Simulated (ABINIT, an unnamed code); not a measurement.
# A GW chain in ABINIT: RbH (Fm-3m), part 2 of 2

Wanted: ground state, empty states, screening and self-energy for RbH (Fm-3m).

ABINIT 10.8.3.22 (patched build); LDA and many-body steps on it, plane waves. Known limits of the many-body steps: not at the basis limit; no spin-orbit coupling.

So far. Step 2 (Ground state): The gap is direct, at (0.500, 0.000, 0.000). Step 3 (Bands along the symmetry lines): The gap is 2.536 eV, as in the run before at this level.

The database entry behind the starting cell differs from later determinations by our own check (0.1 to 0.3 % short, probably kX units), so it need not match the best structure at ambient conditions.

**4. Empty states on the mesh, 4×4×4 mesh, 141 bands**

Level of this step: DFT, LDA, plane waves, norm-conserving pseudopotentials (ABINIT).

The sums over transitions need many empty states on a uniform mesh; this step solves for them.

Contents of run.abi:

```
acell 3*1.0 Angstrom
rprim 
  -0.000000000000 3.018500000000 3.018500000000
  3.018500000000 -0.000000000000 3.018500000000
  3.018500000000 3.018500000000 0.000000000000
ntypat 2
znucl 37 1
natom 2
typat 1 2
xred 
  0.000000000000 0.000000000000 0.000000000000
  0.500000000000 0.500000000000 0.500000000000
pp_dirpath "pseudos"
pseudos "Rb.upf, H.upf"
ecut 31
ngkpt 4 4 4
nshiftk 1
shiftk 0 0 0
kptopt 1
chksymbreak 0
iscf -2
irdden 1
istwfk *1
nband 141
nbdbuf 12
tolwfr 1e-09
nstep 60
prtvol 0
indata_prefix "in"
outdata_prefix "out"
tmpdata_prefix "tmp"
```

Command:

```console
$ abinit run.abi > log
```

Numbers of over 12 decimals in the logs are rounded to 6 here.

The log of the run:

```text
.Version 10.8.3.22 of ABINIT. v10.8.2 released Aug 2026.

 Symmetries : space group Fm -3 m (#225); Bravais cF (face-center cubic)
[... echo of the input left out ...]
== DATASET  1 ==================================================================
-   mpi_nproc: 1, omp_nthreads: -1 (-1 if OMP is not activated)

--- !DatasetInfo
iteration_state: {dtset: 1, }
dimensions: {natom: 2, nkpt: 8, mband: 141, nsppol: 1, nspinor: 1, nspden: 1, mpw: 3119, }
cutoff_energies: {ecut:  31.0, pawecutdg:  -1.0, }
electrons: {nelect:   1.00000000E+01, charge:   0.00000000E+00, occopt:   1.00000000E+00, tsmear:   1.00000000E-02, }

 Real(R)+Recip(G) space primitive vectors, cartesian coordinates (Bohr,Bohr^-1):
 R(1)=  0.0000000  5.7041383  5.7041383  G(1)= -0.0876557  0.0876557  0.0876557
 R(2)=  5.7041383  0.0000000  5.7041383  G(2)=  0.0876557 -0.0876557  0.0876557
 R(3)=  5.7041383  5.7041383  0.0000000  G(3)=  0.0876557  0.0876557 -0.0876557
 Unit cell volume ucvol=  3.7119331E+02 bohr^3
 Angles (23,13,12)=  6.00000000E+01  6.00000000E+01  6.00000000E+01 degrees

 getcut: wavevector=  0.0000  0.0000  0.0000  ngfft=  45  45  45
         ecut(hartree)=     31.000   => boxcut(ratio)=   2.17621

--- Pseudopotential description ------------------------------------------------
- Rb Generated using ONCVPSP code by D. R. Hamann
- 37.00000   9.00000  180309                  znucl, zion, pspdat
12 -1012 2 -1 2226                            pspcod,pspxc,lmax,lloc,mmax
     nproj     2     2     2
  pspatm : epsatm=   34.43095479
         --- l  ekb(1:nproj) -->
             0    9.016699   -0.508289
             1    3.217695   -0.387021
             2    1.152608   -1.054299
 pspatm: atomic psp has been read  and splines computed

- H Generated using ONCVPSP code by D. R. Hamann
-  1.00000   1.00000  180309                  znucl, zion, pspdat
12 -1012 1 -1 1180                            pspcod,pspxc,lmax,lloc,mmax
     nproj     2     1     0
  pspatm : epsatm=    0.35439867
         --- l  ekb(1:nproj) -->
[...]
1   -0.275071
 pspatm: atomic psp has been read  and splines computed

--------------------------------------------------------------------------------

================================================================================
 prteigrs : about to open file out_EIG
 Non-SCF case, kpt    1 (  0.00000  0.00000  0.00000), residuals and eigenvalues=
  5.02E-11  2.78E-11  3.85E-11  5.34E-11  6.03E-10  9.20E-10  2.22E-11  1.90E-10
  3.18E-10  2.04E-10  7.91E-10  7.17E-10  6.15E-11  1.73E-10  3.24E-10  4.26E-11
  2.07E-11  1.75E-10  1.39E-11  5.09E-11  6.13E-10  8.06E-11  2.71E-10  1.74E-11
[...]
8.90E-10  2.47E-08  2.50E-05  1.58E-09  1.44E-07
 -9.8069E-01 -3.8849E-01 -3.8849E-01 -3.8849E-01 -9.3776E-02  2.2017E-01
  2.2210E-01  2.2210E-01  2.2210E-01  2.9067E-01  2.9067E-01  3.6560E-01
  3.9415E-01  3.9415E-01  3.9415E-01  6.9404E-01  6.9404E-01  6.9404E-01
[...]
3.4019E+00  3.4019E+00  3.4019E+00  3.4042E+00  3.4042E+00  3.4042E+00
  3.4042E+00  3.4042E+00  3.4042E+00  3.4061E+00  3.4061E+00  3.5673E+00
[...]
prteigrs : prtvol=0 or 1, do not print more k-points.

--- !ResultsGS
iteration_state: {dtset: 1, }
comment   : Summary of ground state results
lattice_vectors:
- [ -0.0000000,   5.7041383,   5.7041383, ]
- [  5.7041383,  -0.0000000,   5.7041383, ]
- [  5.7041383,   5.7041383,   0.0000000, ]
lattice_lengths: [   8.06687,    8.06687,    8.06687, ]
lattice_angles: [ 60.000,  60.000,  60.000, ] # degrees, (23, 13, 12)
lattice_volume:   3.7119331E+02
convergence: {deltae:  0.000E+00, res2:  0.000E+00, residm:  9.960E-10, diffor:  0.000E+00, }
etotal    :  -2.76958452E+01
entropy   :   0.00000000E+00
fermie    :  -2.02276083E-02
cartesian_stress_tensor: null
pressure_GPa: null
xred      :
- [  0.0000E+00,   0.0000E+00,   0.0000E+00, Rb]
- [  5.0000E-01,   5.0000E-01,   5.0000E-01,  H]
cartesian_forces: null
force_length_stats: {min: null, max: null, mean: null, }

 Integrated electronic density in atomic spheres:
 ------------------------------------------------
 Atom  Sphere_radius  Integrated_density
[...]
================================================================================

 ----iterations are completed or convergence reached----

 Mean square residual over all n,k,spin=   34.827E-11; max=  99.596E-11
 reduced coordinates (array xred) for    2 atoms
       0.000000000000      0.000000000000      0.000000000000
       0.500000000000      0.500000000000      0.500000000000

 cartesian coordinates (angstrom) at end:
    1      0.000000     0.000000     0.000000
    2      3.018500     3.018500     3.018500
 length scales=  1.889726125908  1.889726125908  1.889726125908 bohr
              =  1.000000000000  1.000000000000  1.000000000000 angstroms
 prteigrs : about to open file out_EIG
 Eigenvalues (hartree) for nkpt=   8  k points:
 kpt#   1, nband=141, wtk=  0.01563, kpt=  0.0000  0.0000  0.0000 (reduced coord)
[...]
3.32764    3.32764    3.34072    3.40098    3.40098    3.40098    3.40188    3.40188
   3.40188    3.40420    3.40420    3.40420    3.40424    3.40424    3.40424    3.40614
   3.40614    3.56729    3.56738    3.60480    3.60480
 prteigrs : prtvol=0 or 1, do not print more k-points.

== END DATASET(S) ==============================================================
================================================================================

 -outvars: echo values of variables after computation  --------
            nband         141
             nkpt           8
          spgroup         225
 [... the other variables as echoed above ...]

 Calculation completed.
```

Numbers from this step:

```
gap                                                           : 2.536 eV
k of the valence top                                          : 0.5, 0, 0
k of the conduction bottom                                    : 0.5, 0, 0
least direct gap                                              : 2.536 eV
k points computed                                             : 8
lowest point of the top converged band, above the valence top : 92.3685 eV
```

On this mesh the gap is 2.536 eV.

**5. Screening, 4×4×4 mesh, 129 bands, screening to 176.9 eV**

The RPA dielectric matrix is built and inverted for each q.

This step: RPA screening on LDA, plane waves, norm-conserving pseudopotentials.

Changes to run.abi since step 4:

```diff
@@ -20,10 +20,11 @@
 chksymbreak 0
-iscf -2
-irdden 1
 istwfk *1
-nband 141
-nbdbuf 12
-tolwfr 1e-09
-nstep 60
-prtvol 0
+occopt 1
+irdwfk 1
+optdriver 3
+nband 129
+ecuteps 6.5
+inclvkb 2
+awtr 1
+symchi 1
 indata_prefix "in"
```

Command:

```console
$ abinit run.abi > log
```

The log of the run:

```text
.Version 10.8.3.22 of ABINIT. v10.8.2 released Aug 2026.

 Symmetries : space group Fm -3 m (#225); Bravais cF (face-center cubic)
[... echo of the input left out ...]
== DATASET  1 ==================================================================
-   mpi_nproc: 1, omp_nthreads: -1 (-1 if OMP is not activated)

--- !DatasetInfo
iteration_state: {dtset: 1, }
dimensions: {natom: 2, nkpt: 8, mband: 129, nsppol: 1, nspinor: 1, nspden: 1, mpw: 3119, }
cutoff_energies: {ecut:  31.0, pawecutdg:  -1.0, }
electrons: {nelect:   1.00000000E+01, charge:   0.00000000E+00, occopt:   1.00000000E+00, tsmear:   1.00000000E-02, }

 SCREENING: Calculation of the susceptibility and dielectric matrices

 Based on a program developped by R.W. Godby, V. Olevano, G. Onida, and L. Reining.
 Incorporated in ABINIT by V. Olevano, G.-M. Rignanese, and M. Torrent.
.Using double precision arithmetic ; gwpc =  8

[... cell and pseudopotentials left out ...]
--------------------------------------------------------------------------------

 ==== K-mesh for the wavefunctions ====
 Number of points in the irreducible wedge :     8
[... list of points left out ...]
 Together with 48 symmetry operations and time-reversal symmetry
 yields    64 points in the full Brillouin Zone.

 ==== Q-mesh for the screening function ====
 Number of points in the irreducible wedge :     8
[... list of points left out ...]
 Together with 48 symmetry operations and time-reversal symmetry
 yields    64 points in the full Brillouin Zone.

 setmesh: FFT mesh size selected  =    30x   30x   30
          total number of points  =        27000

 vcoul_init : cutoff-mode = AUXILIARY_FUNCTION
 q-points for optical limit:   1
     1)      0.000010    0.000020    0.000030

- screening: taking advantage of time-reversal symmetry
- Maximum band index for partially occupied states nbvw = 5
- Remaining bands to be divided among processors   nbcw = 124
- Number of bands treated by each node ~124

 Number of electrons calculated from density =   10.0000; Expected =   10.0000
 average of density, n =  0.026940
 r_s =    2.0694
 omega_plasma =   15.8327 [eV]

 calculating chi0 at frequencies [eV] :
  1    0.000000E+00    0.000000E+00
  2    0.000000E+00    1.583272E+01

--------------------------------------------------------------------------------
  q-point number  1        q = ( 0.000000, 0.000000, 0.000000) [r.l.u.]
--------------------------------------------------------------------------------
[... chi0 elements left out ...]
 For q-point:  0.000010 0.000020 0.000030
  dielectric constant =   2.9006
  dielectric constant without local fields =   3.3193

  Average fulfillment of the sum rule on Im[epsilon] for q-point    1 :     90.27  [%]
[... wings left out ...]
  q-point number  2        q = ( 0.250000, 0.000000, 0.000000) [r.l.u.]
--------------------------------------------------------------------------------
[... chi0 elements left out ...]
  Average fulfillment of the sum rule on Im[epsilon] for q-point    2 :     95.62  [%]

 [... 6 further q-points ...]
```

This step gave:

| Property | Result |
| --- | --- |
| ε∞ with local fields, on this mesh, along the program's q direction | 2.901 |
| the same without local fields | 3.319 |
| plasma frequency | 15.83 eV |
| plane waves in the screening matrix | 283 |

Local fields lower ε∞ by 13 %.

**6. Self-energy, 4×4×4 mesh, 129 bands, screening to 176.9 eV**

The self-energy is evaluated for the states that the input lists, and the levels follow from it, in one-shot runs by the linearised quasiparticle equation.

This step: G0W0 on LDA, plane waves, norm-conserving pseudopotentials.

Changes to run.abi since step 5:

```diff
@@ -23,8 +23,17 @@
 irdwfk 1
-optdriver 3
+optdriver 4
 nband 129
+gwcalctyp 0
+ecutsigx 31
+symsigma 1
+nkptgw 2
+kptgw 
+  0.5000000000 0.0000000000 0.0000000000
+  0.0000000000 0.0000000000 0.0000000000
+bdgw 
+  3 8
+  2 9
 ecuteps 6.5
-inclvkb 2
-awtr 1
-symchi 1
+irdscr 1
+ppmodel 1
 indata_prefix "in"
```

Command:

```console
$ abinit run.abi > log
```

The log of the run:

```text
.Version 10.8.3.22 of ABINIT. v10.8.2 released Aug 2026.

 Symmetries : space group Fm -3 m (#225); Bravais cF (face-center cubic)
[... echo of the input left out ...]
== DATASET  1 ==================================================================
-   mpi_nproc: 1, omp_nthreads: -1 (-1 if OMP is not activated)

--- !DatasetInfo
iteration_state: {dtset: 1, }
dimensions: {natom: 2, nkpt: 8, mband: 129, nsppol: 1, nspinor: 1, nspden: 1, mpw: 3119, }
cutoff_energies: {ecut:  31.0, pawecutdg:  -1.0, }
electrons: {nelect:   1.00000000E+01, charge:   0.00000000E+00, occopt:   1.00000000E+00, tsmear:   1.00000000E-02, }

 SIGMA: Calculation of the GW corrections

 Based on a program developped by R.W. Godby, V. Olevano, G. Onida, and L. Reining.
 Incorporated in ABINIT by V. Olevano, G.-M. Rignanese, and M. Torrent.
.Using double precision arithmetic ; gwpc =  8

[... cell and pseudopotentials left out ...]
--------------------------------------------------------------------------------

 ==== K-mesh for the wavefunctions ====
 Number of points in the irreducible wedge :     8
[... list of points left out ...]
 Together with 48 symmetry operations and time-reversal symmetry
 yields    64 points in the full Brillouin Zone.

 ==== Q-mesh for screening function ====
 Number of points in the irreducible wedge :     8
[... list of points left out ...]
 Together with 48 symmetry operations and time-reversal symmetry
 yields    64 points in the full Brillouin Zone.

 vcoul_init : cutoff-mode = AUXILIARY_FUNCTION
 q-points for optical limit:   1
     1)      0.000010    0.000020    0.000030
 setmesh: FFT mesh size selected  =    45x   45x   45
          total number of points  =        91125

 Number of electrons calculated from density =   10.0000; Expected =   10.0000
 average of density, n =  0.026940
 r_s =    2.0694
 omega_plasma =   15.8327 [eV]

 === KS Band Gaps ===
  >>>> For spin  1
   Minimum direct gap =   2.5356 [eV], located at k-point      :   0.5000  0.0000  0.0000
   Fundamental gap    =   2.5356 [eV], Top of valence bands at :   0.5000  0.0000  0.0000
                                       Bottom of conduction at :   0.5000  0.0000  0.0000
 SIGMA fundamental parameters:
 PLASMON POLE MODEL  1
 number of plane-waves for SigmaX                 3119
 number of plane-waves for SigmaC and W            283
 number of plane-waves for wavefunctions          3119
 number of bands                                   129
 number of independent spin polarizations            1
 number of spinorial components                      1
 number of k-points in IBZ                           8
 number of q-points in IBZ                           8
 number of symmetry operations                      48
 number of k-points in BZ                           64
 number of q-points in BZ                           64
 number of frequencies for dSigma/dE                 9
 frequency step for dSigma/dE [eV]                0.25
 number of omega for Sigma on real axis              0
 max omega for Sigma on real axis  [eV]           0.00
 zcut for avoiding poles [eV]                     0.10

 EPSILON^-1 parameters (SCR file):
 dimension of the eps^-1 matrix on file            283
 dimension of the eps^-1 matrix used               283
 number of plane-waves for wavefunctions          3119
 number of bands                                   129
 number of q-points in IBZ                           8
 number of frequencies                               2
 number of real frequencies                          1
 number of imag frequencies                          1

 matrix elements of self-energy operator (all in [eV])

 Perturbative Calculation

--- !SelfEnergy_ee
iteration_state: {dtset: 1, }
kpoint     : [   0.500,    0.000,    0.000, ]
spin       : 1
KS_gap     :    2.536
QP_gap     :    5.102
Delta_QP_KS:    2.567
data: !SigmaeeData |
     Band     E0 <VxcDFT>   SigX SigC(E0)      Z dSigC/dE  Sig(E)    E-E0       E
        3 -10.629 -15.147 -20.890   2.802   0.772  -0.295 -17.418  -2.270 -12.900
        4 -10.629 -15.147 -20.890   2.802   0.772  -0.295 -17.418  -2.270 -12.900
        5  -0.550 -10.050 -13.445   1.303   0.780  -0.282 -11.682  -1.631  -2.181
        6   1.985  -6.866  -2.799  -2.946   0.835  -0.197  -5.930   0.936   2.921
        7   5.472  -8.410  -3.519  -3.264   0.825  -0.212  -7.067   1.343   6.815
        8   5.472  -8.410  -3.519  -3.264   0.825  -0.212  -7.067   1.343   6.815

--- !SelfEnergy_ee
iteration_state: {dtset: 1, }
kpoint     : [   0.000,    0.000,    0.000, ]
spin       : 1
KS_gap     :    8.543
QP_gap     :   10.868
Delta_QP_KS:    2.325
data: !SigmaeeData |
     Band     E0 <VxcDFT>   SigX SigC(E0)      Z dSigC/dE  Sig(E)    E-E0       E
        2 -10.571 -15.220 -20.959   2.798   0.775  -0.291 -17.498  -2.278 -12.849
        3 -10.571 -15.220 -20.959   2.798   0.775  -0.291 -17.498  -2.278 -12.849
        4 -10.571 -15.220 -20.959   2.798   0.775  -0.291 -17.498  -2.278 -12.849
        5  -2.552  -8.347 -12.018   1.631   0.774  -0.292  -9.925  -1.578  -4.130
        6   5.991  -9.057  -4.545  -3.564   0.788  -0.269  -8.310   0.747   6.738
        7   6.044  -8.470  -3.307  -3.435   0.820  -0.219  -7.052   1.418   7.462
        8   6.044  -8.470  -3.307  -3.435   0.820  -0.219  -7.052   1.418   7.462
        9   6.044  -8.470  -3.307  -3.435   0.820  -0.219  -7.052   1.418   7.462

== END DATASET(S) ==============================================================
================================================================================

 -outvars: echo values of variables after computation  --------
           etotal      0.0000000000E+00
            nband         129
             nkpt           8
          spgroup         225
 [... the other variables as echoed above ...]

 Calculation completed.
```

Numbers from this step:

* G0W0 gap on the points computed: 5.102 eV
* starting gap on the mesh: 2.536 eV
* k of the valence top: 0.5, 0, 0
* k of the conduction bottom: 0.5, 0, 0
* Z at the valence top: 0.78
* Z at the conduction bottom: 0.835
* least direct G0W0 gap on the computed points: 5.102 eV

The gap on the mesh goes from 2.54 eV to 5.10 eV, a correction of +2.57 eV.

Limits: finite bands, cutoff and mesh; no spin-orbit coupling. v1 is the top filled band, c1 the lowest empty one. The levels before and after the correction (eV, zero at the valence-band top of each column):

```csv
,conduction bottom,valence top
Kohn-Sham,2.54,0.00
G0W0,5.10,0.00
```

```csv
,level,energy (eV)
Kohn-Sham,(0.5 0 0) v3-v2,-10.079
Kohn-Sham,(0.5 0 0) v1,0.000
Kohn-Sham,(0.5 0 0) c1,2.536
Kohn-Sham,(0.5 0 0) c2-c3,6.023
G0W0,(0.5 0 0) v3-v2,-10.719
G0W0,(0.5 0 0) v1,0.000
G0W0,(0.5 0 0) c1,5.102
G0W0,(0.5 0 0) c2-c3,8.996
```

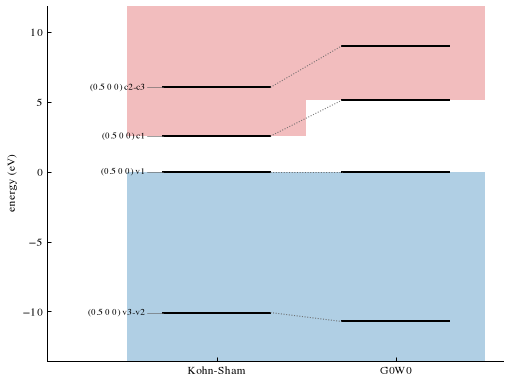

Levels before and after the correction. Shaded: valence and conduction bands.

**8. Results**

| Property | Result |
| --- | --- |
| LDA gap | 2.54 eV, direct |
| G0W0 gap on the mesh | 5.10 eV |
| GW settings | 4×4×4 mesh, 129 bands, screening to 176.9 eV, Godby-Needs plasmon pole |
| known limits | not at the basis limit; no spin-orbit coupling |

What this shows: G0W0 moves the gap on the mesh from 2.54 eV to 5.10 eV (+2.57 eV), with Z of 0.78 and 0.83 at the edges. Local fields lower the RPA ε∞ on this mesh from 3.32 to 2.90. Only 2 of the mesh's irreducible points were corrected, so a valley elsewhere could overtake. The dearest step here is «empty states on the mesh». Bands and cutoff are finite, so the gap is not at the basis limit. The miss can reach some tenths of an eV and take either sign; the mesh is an error of its own. In the G0W0 run levels were corrected at 2 k points alone, so a gap called «on the mesh» is the least over those, and an edge elsewhere would be missed. The many-body steps are scalar-relativistic: spin-orbit coupling is not in them.

[Paths, hosts, dates, memory and timing lines, banners, echoed tables and standing remarks are left out of the program output.]

[Logs are printed without paths, hosts, clocks, repeated set-up lines and the standing remarks that a program may print on its own settings, such as how far it seeks lower states.]

[Runs of the session that timed out or met a known fault of the program may be left out.]

[Hosts, paths, dates, database ids (printed as entryN), source tags and the programs' standing remarks are cut or masked in the printed files.]

[G0W0 gaps are taken among the corrected bands and points alone; a level outside them can change the order at an edge.]

[Where the unnamed code stands beside ABINIT at settings called matched, ABINIT's density can come from a denser mesh and the files from another edition; pairs whose starting gaps differed by over 0.03 eV were left out, so agreement reads better than it is.]
